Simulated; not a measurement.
# Structure of Ca₂Si

Ca₂Si in the orthorhombic space group Pnma, a = 7.145 Å, b = 4.766 Å and c = 8.816 Å. This is the relaxed structure, by PBEsol with D3(BJ) dispersion.

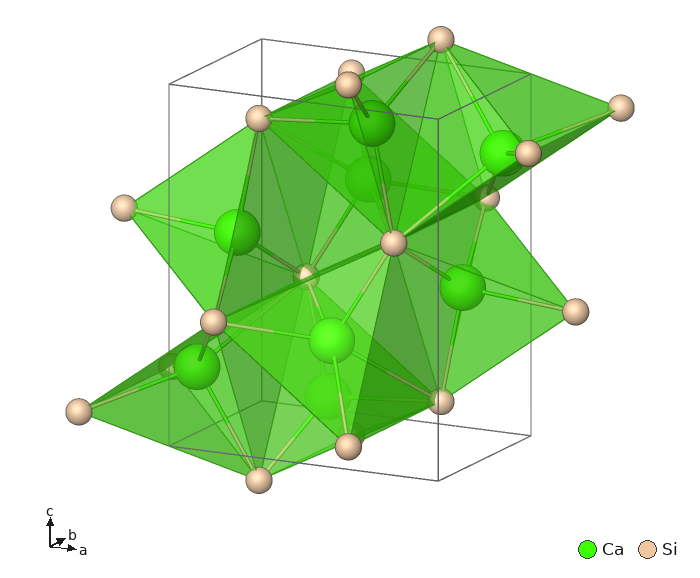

The Ca atoms sit inside the shaded polyhedra. The frame is the conventional cell. Atoms beyond the cell are drawn where they complete the neighbours of those inside.

Of the 8 Ca atoms in the cell, 4 have four Si neighbours, 2.90–3.01 Å away, at the corners of a distorted tetrahedron. The other 4 have five Si neighbours, three at 3.05–3.15 Å and two at 3.44 Å, at the corners of a distorted square pyramid. Each Si is bound to nine Ca. Taken together, the bonds run through the whole crystal in three dimensions.

With 4 formula units in a cell of 300.2 Å³ the density is 2.39 g/cm³. Whether Ca₂Si takes this structure at room conditions isn't tested here.

Run time: 79 s on 4 threads of Arm Neoverse V1, shared host (cell relaxation, PBEsol+D3(BJ), Ca2Si, 12 atoms, k-mesh 4×6×4, cutoff 420 eV).
